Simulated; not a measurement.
# A ladder of settings on LiCaSi2(111) slab with O (104 atoms), part 2 of 3

Aim: see how far forces and energy of LiCaSi2(111) slab with O (104 atoms) move when the settings change, and what each change costs. A setting counts as converged where the r.m.s. difference of forces stays under 1 % of the r.m.s. force.

Kohn-Sham DFT, PBE+D4, PAW (set soft_2), plane waves.

The cell: 24 Li, 24 Ca, 48 Si and 8 O. Sampling is at Γ alone, for a cell whose shortest periodic width is 11 Å.

So far. Step 3 (Isolated slab (cell lengthened by the program)): Forces differ from the reference by 3.8 meV/Å r.m.s., 0.15 % of their size; the energy by +0.39 meV/atom. It took 35 s and 12 cycles; the reference's time can't be set against it, since the two runs asked for unlike analyses.

### Step 4. Functional BLYP+D4

BLYP pairs Becke exchange with LYP correlation, a common choice for molecules and liquids; it tends to underbind solids. Besides, the parameters of the dispersion term change with the functional.

This step: Kohn-Sham DFT, BLYP+D4, PAW (set soft_2), plane waves.

Input file input.yaml:

```yaml
crystal:
  lattice:
    - [17.67715, 0.0, 0.0]
    - [-1.63375, 11.22706, 0.0]
    - [0.0, 0.0, 22.751]
  atoms:
    [... the 104 atom lines of step 2 ...]
kpoints:
  mp_grid: { grid: [1, 1, 1] }
hamiltonian:
  xc: blyp
  dispersion: d4
scf:
  occupations: { method: fermi_dirac, width: 0.05 }
output:
  forces: true
  populations: true
  dos:
    method: { smearing: { sigma: 0.15 } }
    de: 0.1
    projected:
      site_lists:
        Ca: [Ca]
        Li: [Li]
        O: [O]
        Si: [Si]
        O_adsorbates: [96, 97, 98, 99, 100, 101, 102, 103]
  eigenvalues: true
```

On the command line:

```sh
> dft run input.yaml --threads 8 --pin off --max-ram 15872MiB --backend cpu --events-out ev --progress --plain --runs-dir out
```

Numbers of over 12 decimals in the logs are rounded to 6 here.

Log:

```text
[...]
Crystal: 104 atoms, lattice volume = 4515.219 Å³
Basis set: ecut = 420 eV, 88243 PW (Γ), exchange–correlation on 240×160×320 points (8 copies of the dense FFT grid, shifted against one another)
Bands: 380, of which v1, the nominal top of the filled ones, is band 276 counted from 1 (275 counted from 0)
Symmetry: 1 space group operations
[...]
k-points: 1
[...]
SCF iter   1: F=—  HF=-83952.649531 eV  |F-HF|=—  |Δ(HF+E_count)|=         —  Δρ=7.65e-3  dr2=1.10e1  ethr=1.77e-3  ⟨swp⟩=9.0  Hψ=2014  notcnv=0  defer=65
[...]
SCF iter  11: F=—  HF=-83951.676399 eV  |F-HF|=—  |Δ(HF+E_count)|=   2.35e-6  Δρ=1.89e-6  dr2=4.19e-7  ethr=2.89e-10  ⟨swp⟩=2.0  Hψ=538  notcnv=0  defer=72
SCF iter  12: F=-83951.676399 eV  HF=-83951.676399 eV  |F-HF|=1.71e-8  |Δ(HF+E_count)|=   2.06e-7  Δρ=9.33e-7  dr2=8.02e-8  ethr=1.81e-11  ⟨swp⟩=27.0  Hψ=3000  notcnv=0
[...]
SCF 1 converged in 12 iterations: F = -83951.676399 eV  dr2 = 8.02e-8
[...]
SCF converged after 12 iterations
Free energy (F): -83951.676399 eV
[...]
Internal energy: -83951.175227 eV  (E = F + TS)
E sigma→0 (E₀):  -83951.425813 eV
Entropy (-TS):   -0.501172 eV (-4.819 meV/atom)
Fermi energy:    0.619112 eV
[...]
Σ components = -83951.676399   (vs F -83951.676399, Δ=0.00e0)
--- Forces (eV/Å), atoms counted from 1 ---
  atom   1  Li     0.01173722     0.11335425     0.22305464
  atom   2  Li     0.10877006    -0.10767983     0.01476041
  atom   3  Li     0.24728209    -0.19731028    -0.14007456
  atom   4  Li     0.15839236     0.13381805    -0.05232582
[...]
atom 104  O     -3.61475871    16.88269871    17.95955066
  max |Σ_I F_I| component: 7.84e-5 eV/Å
--- Band table (eV) ---
[...]
--- Löwdin populations: 104 sites ---
  site symbol       q [e]
     0     Li      2.4181
     1     Li      2.4169
     2     Li      2.3837
[...]
103      O      6.8521
  spilling = 0.021221 (of n_electrons = 552.000000)
```

Elapsed: 15 s, on 8 threads of AMD EPYC 9R45, shared host; peak memory 5.1 GiB; 1.8 min of CPU time.

Forces differ from the reference by 73 meV/Å r.m.s., 2.8 % of their size. The program warns that the dispersion model switches parameters near this geometry, so part of the change in forces and pressure may be an artefact.

### Step 5. Functional LDA (no dispersion)

LDA has no gradient correction and tends to overbind. Besides, the dispersion term is dropped.

This step: Kohn-Sham DFT, LDA, PAW (set soft_2), plane waves.

Edit input.yaml of step 4 so:

```diff
@@ -10,4 +10,3 @@
 hamiltonian:
-  xc: blyp
-  dispersion: d4
+  xc: lda
 scf:
@@ -18,3 +17,3 @@
   dos:
-    method: { smearing: { sigma: 0.15 } }
+    method: { smearing: { sigma: 0.08 } }
     de: 0.1
```

Log:

```text
[...]
Crystal: 104 atoms, lattice volume = 4515.219 Å³
Basis set: ecut = 420 eV, 88243 PW (Γ)
Bands: 380, of which v1, the nominal top of the filled ones, is band 276 counted from 1 (275 counted from 0)
Symmetry: 1 space group operations
[...]
k-points: 1
[...]
SCF iter   1: F=—  HF=-81045.728718 eV  |F-HF|=—  |Δ(HF+E_count)|=         —  Δρ=5.51e-3  dr2=8.59e0  ethr=1.77e-3  ⟨swp⟩=9.0  Hψ=2071  notcnv=0  defer=65
[...]
SCF iter  11: F=—  HF=-81045.109700 eV  |F-HF|=—  |Δ(HF+E_count)|=   2.07e-7  Δρ=1.28e-6  dr2=1.93e-7  ethr=2.09e-10  ⟨swp⟩=2.0  Hψ=451  notcnv=0  defer=67
SCF iter  12: F=-81045.109701 eV  HF=-81045.109701 eV  |F-HF|=2.35e-8  |Δ(HF+E_count)|=   1.39e-7  Δρ=6.28e-7  dr2=4.29e-8  ethr=1.81e-11  ⟨swp⟩=27.0  Hψ=2665  notcnv=0
SCF 1 converged in 12 iterations: F = -81045.109701 eV  dr2 = 4.29e-8
[...]
SCF converged after 12 iterations
Free energy (F): -81045.109701 eV
[...]
Internal energy: -81044.613882 eV  (E = F + TS)
E sigma→0 (E₀):  -81044.861791 eV
Entropy (-TS):   -0.495818 eV (-4.767 meV/atom)
Fermi energy:    0.072745 eV
[...]
Σ components = -81045.109701   (vs F -81045.109701, Δ=0.00e0)
--- Forces (eV/Å), atoms counted from 1 ---
  atom   1  Li    -0.03433320     0.08846231     0.20277923
  atom   2  Li     0.16247927    -0.11260913     0.06943290
  atom   3  Li     0.22648030    -0.17748439    -0.06773785
  atom   4  Li     0.08043076     0.13902678    -0.04540376
[...]
atom 104  O     -3.80664058    16.23644950    17.40734794
  max |Σ_I F_I| component: 6.92e-4 eV/Å
--- Band table (eV) ---
[...]
--- Löwdin populations: 104 sites ---
  site symbol       q [e]
     0     Li      2.4354
     1     Li      2.4313
     2     Li      2.3921
[...]
103      O      6.8262
  spilling = 0.022586 (of n_electrons = 552.000000)
```

Run time: 13 s. Hardware: 8 threads; peak memory 4.7 GiB; 97 s of CPU time.

Keys that differ from the reference: hamiltonian.dispersion removed and hamiltonian.xc = "lda".

Forces differ from the reference by 158 meV/Å r.m.s., 6.2 % of their size.

### Step 6. Cutoff 250 eV

The basis is cut, and this run measures the price in accuracy. It goes from 420 to 250 eV.

This step: Kohn-Sham DFT, PBE+D4, PAW (set soft_2), plane waves.

input.yaml, the sections that differ from step 5:

```yaml
hamiltonian:
  xc: pbe
  dispersion: d4
output:
  forces: true
  populations: intrinsic
  dos:
    method: { smearing: { sigma: 0.15 } }
    de: 0.1
    projected:
      site_lists:
        Ca: [Ca]
        Li: [Li]
        O: [O]
        Si: [Si]
        O_adsorbates: [96, 97, 98, 99, 100, 101, 102, 103]
  eigenvalues: true
basis:
  ecutwfc: "250 eV"
# crystal, kpoints, scf: as in step 5
```

Log:

```text
Warning: basis.ecutwfc = 250 eV is below the records' recommended 420 eV, and the density's cutoff is lower with it unless basis.ecutrho_ratio is high enough to keep the records' density cutoff: compare with a run at a higher cutoff
[...]
Crystal: 104 atoms, lattice volume = 4515.219 Å³
Basis set: ecut = 250 eV, 40563 PW (Γ), exchange–correlation on 192×120×240 points (8 copies of the dense FFT grid, shifted against one another)
Bands: 380, of which v1, the nominal top of the filled ones, is band 276 counted from 1 (275 counted from 0)
Symmetry: 1 space group operations
[...]
k-points: 1
[...]
SCF iter   1: F=—  HF=-83574.568933 eV  |F-HF|=—  |Δ(HF+E_count)|=         —  Δρ=1.19e-2  dr2=7.86e0  ethr=1.77e-3  ⟨swp⟩=9.0  Hψ=1864  notcnv=0  defer=67
[...]
SCF iter  12: F=-83573.823047 eV  HF=-83573.823047 eV  |F-HF|=4.83e-9  |Δ(HF+E_count)|=   4.23e-8  Δρ=6.54e-7  dr2=4.09e-8  ethr=1.81e-11  ⟨swp⟩=31.0  Hψ=2443  notcnv=0
[...]
SCF 1 converged in 12 iterations: F = -83573.823047 eV  dr2 = 4.09e-8
[...]
SCF converged after 12 iterations
Free energy (F): -83573.823047 eV
[...]
Internal energy: -83573.337858 eV  (E = F + TS)
E sigma→0 (E₀):  -83573.580452 eV
Entropy (-TS):   -0.485189 eV (-4.665 meV/atom)
Fermi energy:    0.282729 eV
[...]
--- Forces (eV/Å), atoms counted from 1 ---
  atom   1  Li    -0.00288136     0.10798306     0.21814596
  atom   2  Li     0.10677517    -0.07249809     0.01970291
  atom   3  Li     0.23276045    -0.16895540    -0.12929146
  atom   4  Li     0.12195537     0.11934466    -0.06395789
  atom   5  Ca     0.25927847    -0.11475600    -0.24619019
  atom   6  Ca     0.00358233    -0.13310980    -0.37181776
  atom   7  Ca     0.11021957     0.13859402    -0.18995862
  atom   8  Ca    -0.11858235     0.00814127    -0.07481996
  atom   9  Si    -0.00508716     0.75865627     0.47993982
  atom  10  Si    -0.43695550     0.49638851    -0.52458254
  atom  11  Si    -0.39776669    -0.20738657     0.65963326
  atom  12  Si     0.27410188    -0.58054680     0.60755569
  atom  13  Si     0.76856679     0.08541918    -0.85427156
  atom  14  Si     0.38002641    -0.13394111    -0.76481810
[...]
atom 103  O     -2.07553250    -0.23203111    -3.54218672
  atom 104  O     -3.66864527    16.59824464    17.93870791
  max |Σ_I F_I| component: 2.43e-4 eV/Å
--- Band table (eV) ---
[...]
--- intrinsic populations: 104 sites ---
  site symbol       q [e]
     0     Li      2.4559
     1     Li      2.4542
     2     Li      2.4093
[...]
103      O      7.0270
  spilling = -0.000000 (of n_electrons = 552.000000)
```

Elapsed: 7.8 s, on 8 threads; peak memory 2.6 GiB.

The program notes that the cutoff lies under the one recommended for these potentials.

Forces differ from the reference by 81 meV/Å r.m.s., 3.2 % of their size, over a tolerance of 1 %; the energy by +210 meV/atom. The setting is coarser than the default on purpose.

### Step 7. With scf.lower_state_search = "standard"

Changed here: scf.lower_state_search = "standard".

Edit input.yaml of step 6 so:

```diff
@@ -14,2 +14,3 @@
   occupations: { method: fermi_dirac, width: 0.05 }
+  lower_state_search: standard
 output:
@@ -18,3 +19,3 @@
   dos:
-    method: { smearing: { sigma: 0.15 } }
+    method: { smearing: { sigma: 0.08 } }
     de: 0.1
@@ -28,3 +29 @@
   eigenvalues: true
-basis:
-  ecutwfc: "250 eV"
```

Log:

```text
[...]
Crystal: 104 atoms, lattice volume = 4515.219 Å³
Basis set: ecut = 420 eV, 88243 PW (Γ), exchange–correlation on 240×160×320 points (8 copies of the dense FFT grid, shifted against one another)
Bands: 380, of which v1, the nominal top of the filled ones, is band 276 counted from 1 (275 counted from 0)
Symmetry: 1 space group operations
[...]
k-points: 1
[...]
SCF iter   1: F=—  HF=-83596.050047 eV  |F-HF|=—  |Δ(HF+E_count)|=         —  Δρ=4.38e-3  dr2=7.10e0  ethr=1.77e-3  ⟨swp⟩=9.0  Hψ=2104  notcnv=0  defer=63
[...]
SCF iter  10: F=—  HF=-83595.704391 eV  |F-HF|=—  |Δ(HF+E_count)|=   9.28e-7  Δρ=1.25e-6  dr2=2.04e-7  ethr=2.59e-10  ⟨swp⟩=2.0  Hψ=479  notcnv=0  defer=67
SCF iter  11: F=-83595.704391 eV  HF=-83595.704391 eV  |F-HF|=2.33e-8  |Δ(HF+E_count)|=   1.90e-7  Δρ=4.97e-7  dr2=2.84e-8  ethr=1.81e-11  ⟨swp⟩=27.0  Hψ=2734  notcnv=0
[...]
SCF 1 converged in 11 iterations: F = -83595.704391 eV  dr2 = 2.84e-8
[...]
SCF converged after 11 iterations
Free energy (F): -83595.704391 eV
[...]
Internal energy: -83595.217556 eV  (E = F + TS)
E sigma→0 (E₀):  -83595.460974 eV
Entropy (-TS):   -0.486835 eV (-4.681 meV/atom)
Fermi energy:    0.273541 eV
[...]
Σ components = -83595.704391   (vs F -83595.704391, Δ=0.00e0)
--- Forces (eV/Å), atoms counted from 1 ---
  atom   1  Li    -0.00860174     0.10573608     0.21557518
  atom   2  Li     0.11655626    -0.07817890     0.02731545
  atom   3  Li     0.23495720    -0.17166989    -0.12000738
  atom   4  Li     0.11917911     0.12273098    -0.05969926
[...]
atom 104  O     -3.73069225    16.99267682    18.27801377
  max |Σ_I F_I| component: 2.50e-5 eV/Å
--- Band table (eV) ---
[...]
--- intrinsic populations: 104 sites ---
  site symbol       q [e]
     0     Li      2.4552
     1     Li      2.4533
     2     Li      2.4088
[...]
103      O      7.0104
  spilling = -0.000000 (of n_electrons = 552.000000)
```

The job ended after 13 s (8 threads; peak memory 5.1 GiB; 96 s of CPU time).

Forces differ from the reference by 0 meV/Å r.m.s., 0 % of their size. The change had no effect here: energy, forces and cycles are those of the reference.

### Step 8. All settings compared

Differences are against the plane-wave reference (Kohn-Sham DFT, PBE+D4, PAW (set soft_2), plane waves), whose r.m.s. force component is 2.56 eV/Å. Energies are set beside the reference only for runs with its functional, potentials and electron count. Times are for 8 threads of AMD EPYC 9R45, shared host. The reference's time includes ELF and grids, which some other runs skip.

```tsv
run	Δ force, r.m.s. (meV/Å)	share of r.m.s. force (%)	Δ energy (meV/atom)	cycles	time	host memory (GiB)
reference	-	-	-	11	14 s	5.1
isolated slab (cell lengthened by the program)	3.77	0.148	0.385	12	35 s	9.6
functional BLYP+D4 ‡	72.5	2.84	-	12	15 s	5.1
functional LDA (no dispersion)	158	6.17	-	12	13 s	4.7
cutoff 250 eV	80.6	3.16	210	12	7.8 s	2.6
scf.lower_state_search = "standard"	0	0	0	11	13 s	5.1
```

‡ The program warns that the dispersion model switches parameters near this geometry, so part of these differences may be an artefact.

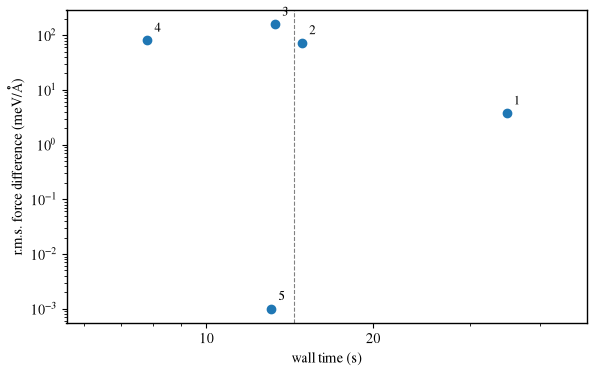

Force difference from the reference against wall time; the dashed line marks the reference's time. Points: 1 isolated slab (cell lengthened by the program); 2 functional BLYP+D4; 3 functional LDA (no dispersion); 4 cutoff 250 eV; 5 scf.lower_state_search = "standard".

### Step 9. What the reference run shows

With the settings judged, the reference run is read for its physics.

Neighbours are counted within 2.71 Å (Si-Si), 3.77 Å (Si-Ca), 3.18 Å (Si-Li), 1.95 Å (Si-O), 2.83 Å (Ca-O), 2.58 Å (Li-O).

Length of the force by element and coordination:

```tsv
element	coordination	atoms	mean length of the force (eV/Å)	spread	least	most
Ca	all	24	0.595	0.728	0.123	2.67
Ca	6	3	0.162	0.0142	0.145	0.180
Ca	7	2	0.295	0.0641	0.231	0.359
Ca	8	7	0.691	0.578	0.260	1.78
Ca	9	11	0.634	0.901	0.123	2.67
Ca	10	1	1.38	0	1.38	1.38
Li	all	24	0.290	0.258	0.0473	1.27
Li	3	2	0.321	0.0064	0.315	0.328
Li	4	7	0.416	0.412	0.121	1.27
Li	5	15	0.227	0.124	0.0473	0.571
O	all	8	8.04	8.06	1.49	25.2
O	1	1	4.44	0	4.44	4.44
O	2	3	3.10	1.15	1.49	4.12
O	3	4	12.6	9.29	2.87	25.2
Si	all	48	1.63	4.21	0.0867	25.1
Si	5	10	0.726	0.182	0.349	1.02
Si	6	2	3.42	0.458	2.97	3.88
Si	7	3	0.328	0.0908	0.233	0.450
Si	8	3	1.25	0.216	1.05	1.55
Si	9	30	1.98	5.24	0.0867	25.1
```

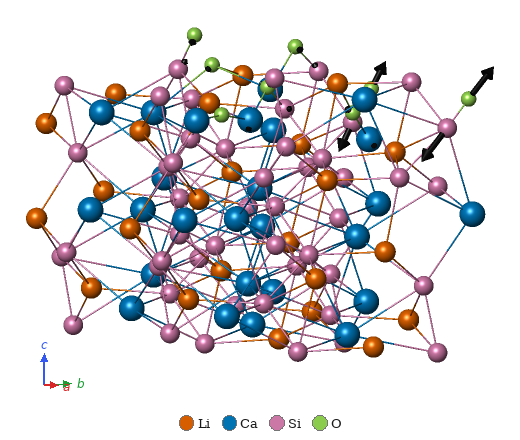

Forces as arrows; the longest in the cell is 25.2 eV/Å. Some periodic images of atoms are drawn too.

By region:

```tsv
region	atoms	mean length of the force (eV/Å)
slab	96	1.04
O adsorbates	8	8.04
```

Density of states as counts of states in windows of 1 eV (from the Fermi level), total and the larger projections:

```tsv
from (eV)	to (eV)	total	Si p	Si s	O adsorbates	O p	Ca s
-14	-11	0.0	0.0	0.0	0.0	0.0	0.0
-11	-10	0.6	0.1	0.4	0.0	0.0	0.1
-10	-9	18.2	2.5	12.4	0.6	0.5	1.2
-9	-8	17.7	3.2	10.7	2.3	2.1	0.6
-8	-7	15.6	3.3	9.3	2.1	1.7	0.3
-7	-6	20.6	4.8	9.9	5.0	4.8	0.2
-6	-5	23.4	5.8	10.9	4.0	3.8	0.9
-5	-4	19.9	6.5	6.9	5.0	5.0	0.5
-4	-3	31.3	16.2	1.7	9.9	9.8	1.6
-3	-2	44.0	31.5	3.2	4.7	4.6	1.4
-2	-1	55.5	40.0	3.3	5.3	5.3	1.6
-1	0	51.0	38.3	1.9	2.5	2.4	1.3
0	1	33.0	22.0	1.3	1.5	1.4	0.9
1	2	38.8	16.2	1.9	1.4	1.2	2.1
2	3	60.6	14.9	3.7	1.0	0.8	5.5
```

The curve was stored every 0.100 eV, coarse against its broadening of 0.08 eV, so these counts are rough.

Between -26 and -14 eV lie 160 more states.

The stored curve holds about 458 of the 552 electrons; the rest, give or take the few that broadening carries across the Fermi level, lie in deeper levels below its range.

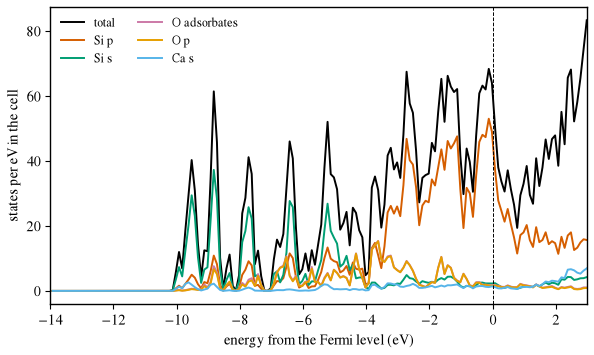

Total and projected density of states, with the broadening of the input.

The levels nearest the highest filled one (over half full), pooled over k-points and spins:

```tsv
level less the highest filled one (eV)	occupation
-0.127	1.92
-0.111	1.89
-0.0829	1.81
-0.0354	1.58
-0.0306	1.54
0	1.30
0.0452	0.855
0.073	0.599
0.113	0.325
0.141	0.196
0.224	0.041
0.276	0.015
```

Planar average of the electrostatic potential energy along the normal, with the Fermi level as zero, after a running mean with a triangular window 4 Å wide at its base:

```tsv
height (Å)	potential energy (eV)
0.0	4.57
0.9	4.53
1.8	4.49
2.7	4.43
3.6	4.25
4.6	3.23
5.4	1.12
6.4	-1.99
7.3	-3.75
8.1	-4.29
9.1	-4.33
10.0	-4.37
10.8	-4.42
11.8	-4.38
12.7	-4.49
13.5	-4.71
14.5	-4.02
15.4	-1.80
16.2	1.23
17.2	3.75
18.1	4.56
19.1	4.73
19.9	4.71
20.8	4.67
21.8	4.62
22.6	4.58
```

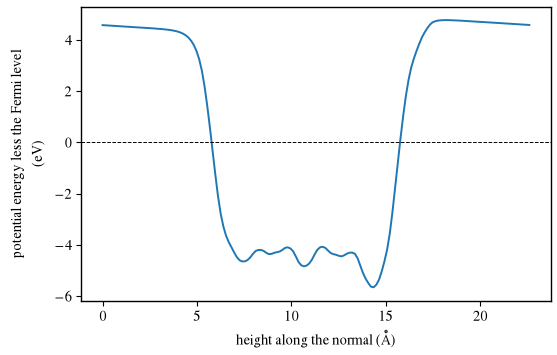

Planar average of the electrostatic potential energy; the dashed line is the Fermi level.

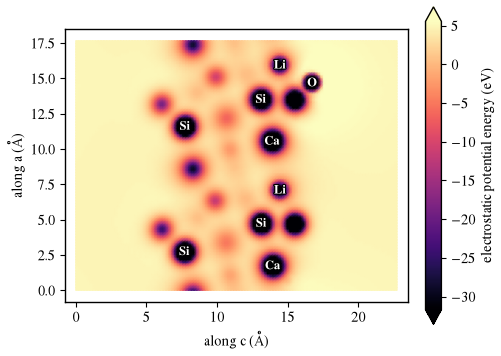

Electrostatic potential energy in the ca plane at fractional y = 0.368, with atoms of Si and Li and Ca and O within 0.2 Å of it. With pseudopotentials it is smooth inside the atoms' cores, unlike the true potential. The map starts off the cell's origin, so that atoms lie inside it.

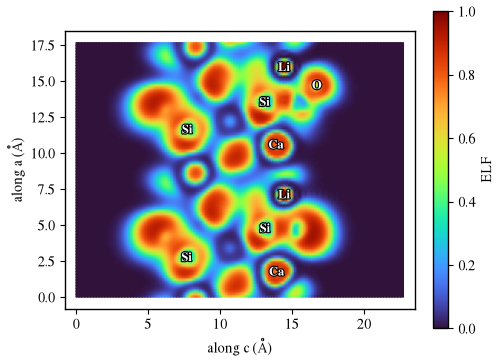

ELF in the ca plane at fractional y = 0.368, with atoms of Si and Li and Ca and O within 0.2 Å of it. It is the smooth field of the valence electrons, not physical close to the nuclei. The map starts off the cell's origin, so that atoms lie inside it.

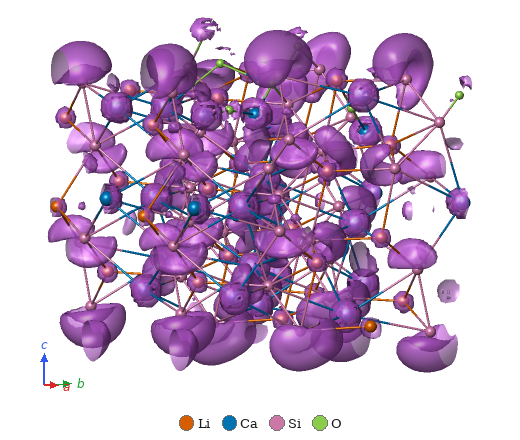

Surface of ELF = 0.85.

Within 0.4 eV of the Fermi level the largest share is Si p (86 % of the projected weight). The potential slopes across the vacuum by 0.046 eV/Å: the slab bears a dipole, and with periodic images along the normal there is no flat vacuum level to read.

(Part 2 of 3 ends here.)

[Logs are printed without paths, hosts, clocks, repeated set-up lines and the standing remarks that a program may print on its own settings, such as how far it seeks lower states.]

[Hosts, paths, dates, database ids (printed as entryN), source tags and the programs' standing remarks are cut or masked in the printed files.]
